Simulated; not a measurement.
# The (211) face of fcc Al (24-atom slab): surface electronic structure, part 2 of 3

Wanted: the bands by layer, the work function or ionisation potential, and valence spectra of the (211) face of fcc Al (24-atom slab).

DFT, PBEsol, plane-wave PAW, default files, scalar-relativistic.

So far, work function, upper face (eV): step 2 (relaxing the atoms) 4.23.

**3. Bands by layer**

This is the main run. States are solved along the surface zone's path and weighed by where they lie along the normal, since photoemission sees the top layers.

input.yaml

```yaml
crystal:
  lattice:
    - [2.8635066922, 0.0, 0.0]
    - [-5.7270133844, 7.0141302708, 0.0]
    - [0.0, 0.0, 35.0123331348]
  atoms:
    - { symbol: Al, position: [0.034368173, 0.5171840865, 0.7668430022] }
    - { symbol: Al, position: [0.8845863336, 0.1922931668, 0.7450423888] }
    - { symbol: Al, position: [0.7166040293, 0.8583020146, 0.7259913549] }
    - { symbol: Al, position: [0.546751193, 0.5233755965, 0.6975844916] }
    - { symbol: Al, position: [0.3771637917, 0.1885818959, 0.6752427346] }
    - { symbol: Al, position: [0.210074015, 0.8550370075, 0.6534812298] }
    - { symbol: Al, position: [0.0453790175, 0.5226895087, 0.6286609932] }
    - { symbol: Al, position: [0.875, 0.1875, 0.606242686] }
    - { symbol: Al, position: [0.708333334, 0.854166667, 0.5826332] }
    - { symbol: Al, position: [0.541666666, 0.520833333, 0.559023714] }
    - { symbol: Al, position: [0.375, 0.1875, 0.535414229] }
    - { symbol: Al, position: [0.208333334, 0.854166667, 0.511804743] }
    - { symbol: Al, position: [0.041666666, 0.520833333, 0.488195257] }
    - { symbol: Al, position: [0.875, 0.1875, 0.464585771] }
    - { symbol: Al, position: [0.708333334, 0.854166667, 0.440976286] }
    - { symbol: Al, position: [0.541666666, 0.520833333, 0.4173668] }
    - { symbol: Al, position: [0.375, 0.1875, 0.393757314] }
    - { symbol: Al, position: [0.2046209825, 0.8523104913, 0.3713390068] }
    - { symbol: Al, position: [0.039925985, 0.5199629925, 0.3465187702] }
    - { symbol: Al, position: [0.8728362083, 0.1864181041, 0.3247572654] }
    - { symbol: Al, position: [0.703248807, 0.8516244035, 0.3024155084] }
    - { symbol: Al, position: [0.5333959707, 0.5166979854, 0.2740086451] }
    - { symbol: Al, position: [0.3654136664, 0.1827068332, 0.2549576112] }
    - { symbol: Al, position: [0.215631827, 0.8578159135, 0.2331569978] }
kpoints:
  mp_grid: { grid: [16, 16, 1] }
scf:
  occupations: { method: fermi_dirac, width: 0.05 }
  n_extra_bands: 23
hamiltonian:
  xc: pbesol
  pseudopotentials: { kind: paw }
output:
  forces: true
  write_potential: true
  volumetric_format: []
  efg: { contact_densities: true }
  dos:
    projected:
      site_lists:
        layer_1: [0]
        layer_2: [1]
        layer_3: [2]
        middle: [10, 11, 12, 13]
        other_layers: [3, 4, 5, 6, 7, 8, 9, 14, 15, 16, 17, 18, 19, 20, 21, 22, 23]
    de: 0.05
    e_range: [-30, 12]
    method: { smearing: { sigma: 0.15, scheme: gaussian } }
  eigenstates:
    kpoints:
      - [0.5, 0.0, 0.0]
      - [0.45, 0.0, 0.0]
      - [0.4, 0.0, 0.0]
      - [0.35, 0.0, 0.0]
      - [0.3, 0.0, 0.0]
      - [0.25, 0.0, 0.0]
      # [... 27 more points ...]
      - [0.375, -0.375, 0.0]
      - [0.4375, -0.4375, 0.0]
    e_range: [-8.0, 4.0]
    unfold:
      supercell_matrix: [[1, 0, 0], [0, 1, 0], [0, 0, 1]]
      layers:
        axis: 3
        edges: [0.118911, 0.313586, 0.419569, 0.580431, 0.686412, 0.881087]
```

Run with:

```bash
$ dft run input.yaml --threads 4 --pin off --max-ram 10240MiB --backend cpu --events-out ev --progress --plain --runs-dir out
```

Numbers of over 12 decimals in the logs are rounded to 6 here.

What it wrote:

```text
[...]
Crystal: 24 atoms, lattice volume = 703.223 Å³
Basis set: ecut = 420 eV, 13775 PW (Γ), exchange–correlation on 40×128×480 points (8 copies of the dense FFT grid, shifted against one another)
Bands: 59, of which v1, the nominal top of the filled ones, is band 36 counted from 1 (35 counted from 0)
Symmetry: 4 space group operations
[...]
k-points: 81 of 256
[...]
SCF iter   1: F=—  HF=-12586.391919 eV  |F-HF|=—  |Δ(HF+E_count)|=         —  Δρ=1.01e-3  dr2=5.48e-2  ethr=1.77e-3  ⟨swp⟩=9.6  Hψ=28355  notcnv=0  defer=364
[...]
SCF iter   6: F=-12586.394185 eV  HF=-12586.394185 eV  |F-HF|=1.18e-8  |Δ(HF+E_count)|=   1.42e-7  Δρ=9.94e-7  dr2=1.83e-8  ethr=1.39e-10  ⟨swp⟩=39.2  Hψ=51518  notcnv=0
the search or the solves at the SCF's close seem to have found levels that the self-consistency loop had missed (the run counts 2). By its estimate they hold under 1e-12 electrons; where the run keeps them, the occupations were computed again with them
SCF 1 converged in 6 iterations: F = -12586.394185 eV  dr2 = 1.83e-8
[...]
NSCF: frozen V_eff on 35 k-points
SCF converged after 6 iterations
Free energy (F): -12586.394185 eV
[...]
Internal energy: -12586.310163 eV  (E = F + TS)
E sigma→0 (E₀):  -12586.352174 eV
Entropy (-TS):   -0.084022 eV (-3.501 meV/atom)
Fermi energy:    2.615663 eV
[...]
--- Forces (eV/Å), atoms counted from 1 ---
  atom   1  Al     0.00000000    -0.00910877     0.00624272
  atom   2  Al     0.00000000    -0.00821293    -0.00740546
  atom   3  Al     0.00000000     0.02670602     0.00232912
  atom   4  Al     0.00000000    -0.02712901    -0.00328899
  atom   5  Al     0.00000000     0.01466097     0.02775361
  atom   6  Al     0.00000000     0.01108820     0.03632539
  atom   7  Al     0.00000000    -0.01922690     0.03038956
  atom   8  Al     0.00000000    -0.01479102    -0.14015999
  atom   9  Al     0.00000000     0.00243901    -0.05892047
  atom  10  Al     0.00000000     0.00169820    -0.08251915
  atom  11  Al     0.00000000    -0.01884073    -0.00750076
  atom  12  Al     0.00000000     0.00322001     0.00456437
  atom  13  Al     0.00000000    -0.00322001    -0.00456437
  atom  14  Al     0.00000000     0.01884073     0.00750076
  atom  15  Al     0.00000000    -0.00169820     0.08251915
  atom  16  Al     0.00000000    -0.00243901     0.05892047
  atom  17  Al     0.00000000     0.01479102     0.14015999
  atom  18  Al     0.00000000     0.01922690    -0.03038956
  atom  19  Al     0.00000000    -0.01108820    -0.03632539
  atom  20  Al     0.00000000    -0.01466097    -0.02775361
  atom  21  Al     0.00000000     0.02712901     0.00328899
  atom  22  Al     0.00000000    -0.02670602    -0.00232912
  atom  23  Al     0.00000000     0.00821293     0.00740546
  atom  24  Al     0.00000000     0.00910877    -0.00624272
  max |Σ_I F_I| component: 7.81e-18 eV/Å
--- PAW observables at the nuclei: V_zz in 10²¹ V/m², potentials from the cell's mean, atoms counted from 1 ---
  atom   1  Al V_zz =    +1.085971   η = 0.0174   by run symmetry: allowed
            electrostatic potential = -1223.402736 V   contact ρ = 10048.746729 e/Å³
  atom   2  Al V_zz =    +1.392140   η = 0.1997   by run symmetry: allowed
            electrostatic potential = -1223.329418 V   contact ρ = 10046.670847 e/Å³
  atom   3  Al V_zz =    +0.821505   η = 0.2592   by run symmetry: allowed
            electrostatic potential = -1223.265285 V   contact ρ = 10046.598577 e/Å³
  atom   4  Al V_zz =    -0.771221   η = 0.3436   by run symmetry: allowed
            electrostatic potential = -1223.508078 V   contact ρ = 10045.604167 e/Å³
  atom   5  Al V_zz =    -0.402242   η = 0.4987   by run symmetry: allowed
            electrostatic potential = -1223.456302 V   contact ρ = 10045.400701 e/Å³
  atom   6  Al V_zz =    -0.278382   η = 0.1245   by run symmetry: allowed
            electrostatic potential = -1223.372718 V   contact ρ = 10045.531358 e/Å³
  atom   7  Al V_zz =    -0.350809   η = 0.0879   by run symmetry: allowed
            electrostatic potential = -1223.425124 V   contact ρ = 10045.322010 e/Å³
  atom   8  Al V_zz =    -0.255814   η = 0.0008   by run symmetry: allowed
            electrostatic potential = -1223.396061 V   contact ρ = 10045.374071 e/Å³
  atom   9  Al V_zz =    -0.080976   η = 0.9338   by run symmetry: allowed
            electrostatic potential = -1223.376386 V   contact ρ = 10045.423166 e/Å³
  atom  10  Al V_zz =    +0.043710   η = 0.8530   by run symmetry: allowed
            electrostatic potential = -1223.388531 V   contact ρ = 10045.450177 e/Å³
  atom  11  Al V_zz =    +0.051559   η = 0.0884   by run symmetry: allowed
            electrostatic potential = -1223.370231 V   contact ρ = 10045.491919 e/Å³
  atom  12  Al V_zz =    -0.053729   η = 0.2117   by run symmetry: allowed
            electrostatic potential = -1223.366614 V   contact ρ = 10045.382994 e/Å³
  atom  13  Al V_zz =    -0.053729   η = 0.2117   by run symmetry: allowed
            electrostatic potential = -1223.366614 V   contact ρ = 10045.382994 e/Å³
  atom  14  Al V_zz =    +0.051559   η = 0.0884   by run symmetry: allowed
            electrostatic potential = -1223.370231 V   contact ρ = 10045.491919 e/Å³
  atom  15  Al V_zz =    +0.043710   η = 0.8530   by run symmetry: allowed
            electrostatic potential = -1223.388531 V   contact ρ = 10045.450177 e/Å³
  atom  16  Al V_zz =    -0.080976   η = 0.9338   by run symmetry: allowed
            electrostatic potential = -1223.376386 V   contact ρ = 10045.423166 e/Å³
  atom  17  Al V_zz =    -0.255814   η = 0.0008   by run symmetry: allowed
            electrostatic potential = -1223.396061 V   contact ρ = 10045.374071 e/Å³
  atom  18  Al V_zz =    -0.350809   η = 0.0879   by run symmetry: allowed
            electrostatic potential = -1223.425124 V   contact ρ = 10045.322010 e/Å³
  atom  19  Al V_zz =    -0.278382   η = 0.1245   by run symmetry: allowed
            electrostatic potential = -1223.372718 V   contact ρ = 10045.531358 e/Å³
  atom  20  Al V_zz =    -0.402242   η = 0.4987   by run symmetry: allowed
            electrostatic potential = -1223.456302 V   contact ρ = 10045.400701 e/Å³
  atom  21  Al V_zz =    -0.771221   η = 0.3436   by run symmetry: allowed
            electrostatic potential = -1223.508078 V   contact ρ = 10045.604167 e/Å³
  atom  22  Al V_zz =    +0.821505   η = 0.2592   by run symmetry: allowed
            electrostatic potential = -1223.265285 V   contact ρ = 10046.598577 e/Å³
  atom  23  Al V_zz =    +1.392140   η = 0.1997   by run symmetry: allowed
            electrostatic potential = -1223.329418 V   contact ρ = 10046.670847 e/Å³
  atom  24  Al V_zz =    +1.085971   η = 0.0174   by run symmetry: allowed
            electrostatic potential = -1223.402736 V   contact ρ = 10048.746729 e/Å³
--- Band table (eV; the first three rows and the last of 81) ---
  k-point 0: bands = [... 32 lower, 3.1616, 3.1632, 3.3724, 3.3726, 3.6023, 3.7420, 3.7546, 3.9341, ... 19 higher]
  k-point 1: bands = [... 32 lower, 2.6801, 2.8236, 3.1464, 3.5996, 3.6088, 3.8461, 3.9391, 4.0639, ... 19 higher]
  k-point 2: bands = [... 32 lower, 2.3284, 2.5092, 2.8777, 3.1770, 3.6192, 3.7163, 3.9399, 4.5510, ... 19 higher]
  k-point 80: bands = [... 32 lower, 2.1967, 2.1967, 2.4665, 2.4665, 2.8731, 2.8731, 2.9200, 2.9200, ... 19 higher]
```

The job ended after 1.9 min (4 threads of Arm Neoverse V2, shared host; peak memory 3.1 GiB).

This step gave:

```
free energy                                    : -12586.3942 eV
energy at zero smearing                        : -12586.3522 eV
smearing term TS                               : 0.08402 eV
Fermi energy                                   : 2.616 eV
zero of energy                                 : Fermi level
share of occupied states in no projected shell : 0.015 of the occupied states in the window
DOS at the Fermi level                         : 10.15 states/eV/cell
work function, upper face                      : 4.231 eV
work function, lower face                      : 4.231 eV
```

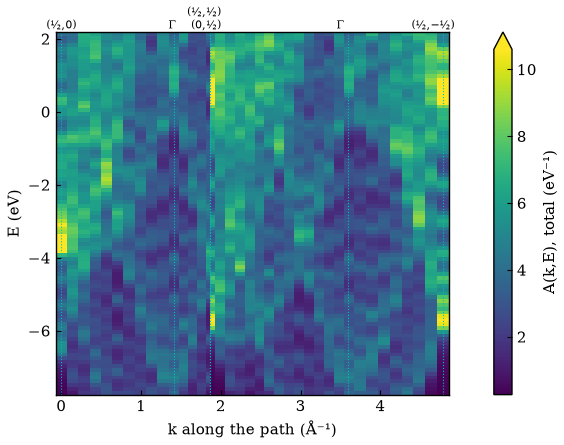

A(k,E), total over k along the path and E. Zero: Fermi level.

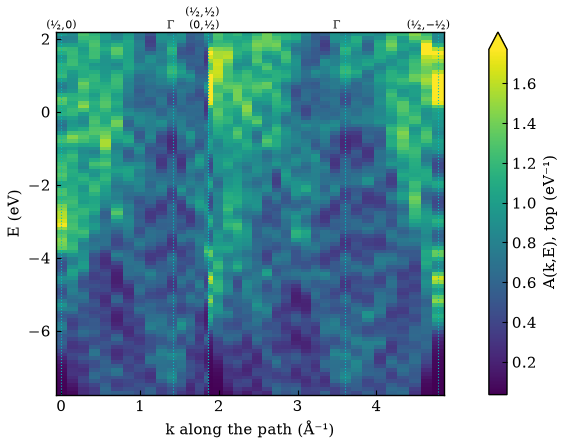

A(k,E), top over k along the path and E. Zero: Fermi level.

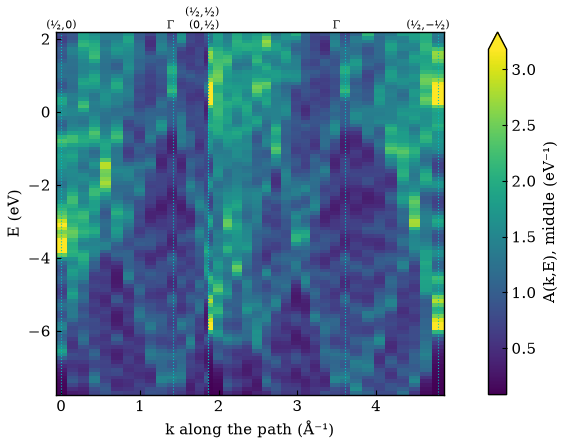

A(k,E), middle over k along the path and E. Zero: Fermi level.

Peaks of A(k,E) at the labelled points: for each region the eleven nearest the zero at most, each over 6 % of that point's highest, and the highest may be left out; weight and spread sum the levels within three half widths or 0.3 eV, so near peaks share levels. Peaks of the spectral function, the first 40 of 151 rows:

```
point  weight on  E (eV)  A (1/eV)  weight near the peak  rms spread of levels (eV)
(½,0)      total   -2.22     6.088                     8                      0.387
(½,0)      total   -1.76     6.267                     8                      0.366
(½,0)      total   -1.48     6.641                     6                      0.232
(½,0)      total   -1.24     6.472                    10                      0.407
(½,0)      total   -0.78     7.304                     6                      0.225
(½,0)      total   -0.04      5.72                     6                      0.195
(½,0)      total    0.32     7.499                     6                      0.195
(½,0)      total       1     5.467                     4                      0.154
(½,0)      total    1.26     5.508                     6                        0.3
(½,0)      total     1.7     4.898                     6                      0.403
(½,0)        top   -2.22     1.304                 1.756                      0.387
(½,0)        top   -1.76     1.307                  1.64                      0.362
(½,0)        top    -1.5     1.279                 1.167                       0.23
(½,0)        top   -0.76     1.263                 1.001                      0.225
(½,0)        top   -0.04     1.142                 1.128                      0.203
(½,0)        top    0.32     1.354                 1.128                      0.203
(½,0)        top       1       1.2                  0.86                      0.153
(½,0)        top    1.26     1.158                 1.391                      0.311
(½,0)        top     1.7     1.213                 1.445                      0.393
(½,0)     middle    -3.1     3.309                 3.941                      0.382
(½,0)     middle   -2.24     1.536                 1.966                      0.374
(½,0)     middle   -1.46     1.737                 1.492                      0.228
(½,0)     middle   -1.22     1.807                 2.789                       0.39
(½,0)     middle    -0.8     2.301                 1.853                      0.212
(½,0)     middle   -0.04     1.587                 1.599                      0.196
(½,0)     middle     0.3     1.941                 1.599                      0.196
(½,0)     middle       1     1.225                 0.895                      0.154
(½,0)     middle    1.26     1.267                  1.26                      0.288
(½,0)     middle    1.68     0.986                 1.215                      0.409
    Γ      total   -2.96     2.942                     3                      0.256
    Γ      total   -2.64     2.655                     3                      0.256
    Γ      total   -1.92     2.737                     3                      0.252
    Γ      total   -1.66     2.938                     3                      0.252
    Γ      total   -1.38     2.683                     3                      0.252
    Γ      total   -0.12     3.881                     3                      0.175
    Γ      total    0.74     6.866                     8                       0.27
    Γ      total     1.1     6.961                     9                      0.345
    Γ      total    1.66     5.131                     6                      0.319
    Γ        top    -3.2     0.601                 0.675                      0.266
    Γ        top   -2.96      0.61                 0.675                      0.266
```

The DOS has structure finer than the step of the table below, so its rows give means over 1 eV, whole bins alone (the curve runs from -12.9 to 1.93 eV). Peaks (eV: height): total -4.6: 8.35, 0.8: 12.2; Al 3p -4.6: 5.52, 0.8: 7.89; Al 3s -6.3: 2.39, -4.6: 2.76, -3.5: 2.70, -0.1: 3.10, 0.8: 3.56.

DOS against E, zero at the Fermi level; means over each step; values in states/eV/cell:

```
E (eV)  total  Al 3p  Al 3s
   -12      0      0      0
   -11  0.678  0.198  0.480
   -10   2.60   1.33   1.27
    -9   3.82   2.34   1.47
    -8   4.83   3.14   1.67
    -7   5.60   3.71   1.87
    -6   6.53   4.33   2.16
    -5   7.29   4.84   2.39
    -4   7.97   5.41   2.47
    -3   8.74   6.22   2.40
    -2   9.20   6.58   2.44
    -1   9.57   6.54   2.72
     0   9.99   6.63   2.87
     1   11.0   7.11   3.14
```

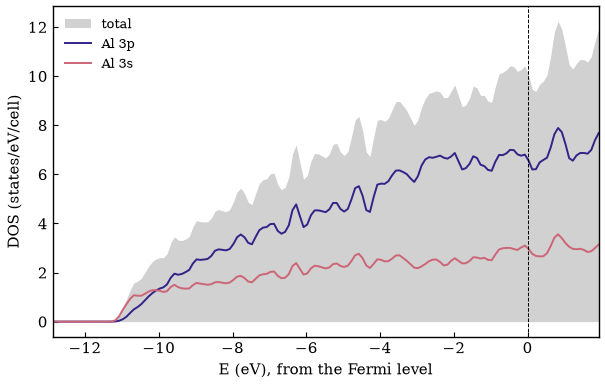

DOS against E.

This run's widths, added to any smearing of the DOS itself: Gaussian 0.1 eV, Lorentzian 0.1 eV plus 0.08 an eV of depth. The intensity by binding energy, zero at the Fermi level; values in % of the maximum within 13 eV:

```
binding energy (eV)  21.2 eV  60 eV  1486.7 eV  8047.8 eV
                  0     54.0   53.2       54.7       55.3
                  2     86.5   89.1       85.8       84.2
                  4     81.5   72.4       81.9       82.3
                  6     67.6   55.7       68.4       69.6
                  8     50.0   38.4       51.8       53.7
                 10     28.7   17.9       32.1       35.6
                 12        -   2.47       4.36       4.83
```

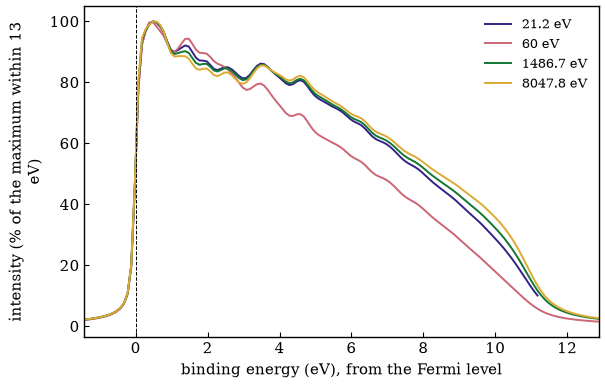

Intensity against binding energy.

Maxima picked by a test of local sharpness, so broad peaks and shoulders can be missing; peaks within 0.45 eV of a curve's cut are left out. Valence peaks, by row:

```
photon energy (eV)  binding energy (eV)  height (% of the maximum within 13 eV)  main shell  its share (%)
              21.2                  4.6                                   80.66       Al 3s          82.52
              21.2                  3.5                                   86.18       Al 3s          80.21
              21.2                  2.5                                   85.01       Al 3s          76.98
              21.2                  1.4                                   92.16       Al 3s          77.84
              21.2                  0.5                                     100       Al 3s          78.46
                60                 4.55                                   69.62       Al 3p          50.98
                60                 3.45                                    79.6       Al 3p          55.47
                60                 1.45                                    94.5       Al 3p          60.48
                60                 0.45                                     100       Al 3p          61.14
              1487                 4.55                                   81.13       Al 3s          87.34
              1487                  3.5                                   85.84       Al 3s          85.76
              1487                  2.5                                   84.62       Al 3s          83.66
              1487                 1.95                                   86.13       Al 3s          83.61
              1487                  1.4                                    90.2       Al 3s          84.35
              1487                  0.5                                     100       Al 3s          85.16
              8048                 4.55                                   82.13       Al 3s          98.01
              8048                  3.5                                   85.57       Al 3s          97.74
              8048                  2.5                                   83.27       Al 3s          97.39
              8048                 1.95                                    84.6       Al 3s           97.4
              8048                  0.5                                     100       Al 3s           97.7
```

From the Fermi level. The planar mean, electrostatic potential by z:

```
z (Å)  planar mean, electrostatic potential (eV)
    0                                       4.23
    2                                       4.23
    4                                       4.23
    6                                       4.13
    8                                      -1.90
   10                                      -4.42
   12                                      -4.70
   14                                      -4.72
   16                                      -4.63
   18                                      -4.44
   20                                      -4.73
   22                                      -4.44
   24                                      -4.80
   26                                      -5.29
   28                                       2.98
   30                                       4.22
   32                                       4.23
   34                                       4.23
```

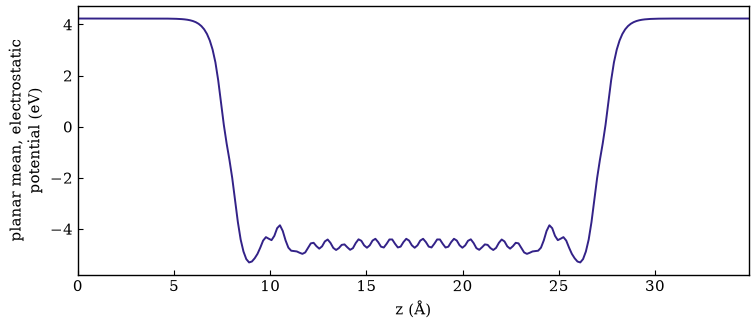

Planar mean, electrostatic potential against z.

[end of part 2 of 3]

[Logs are printed without paths, hosts, clocks, repeated set-up lines and the standing remarks that a program may print on its own settings, such as how far it seeks lower states.]

[Hosts, paths, dates, database ids (printed as entryN), source tags and the programs' standing remarks are cut or masked in the printed files.]

[Maps of the electrostatic potential energy from the program leave out the sawtooth potential of an applied field or a dipole correction, so their vacuum need not be flat; work functions include it.]
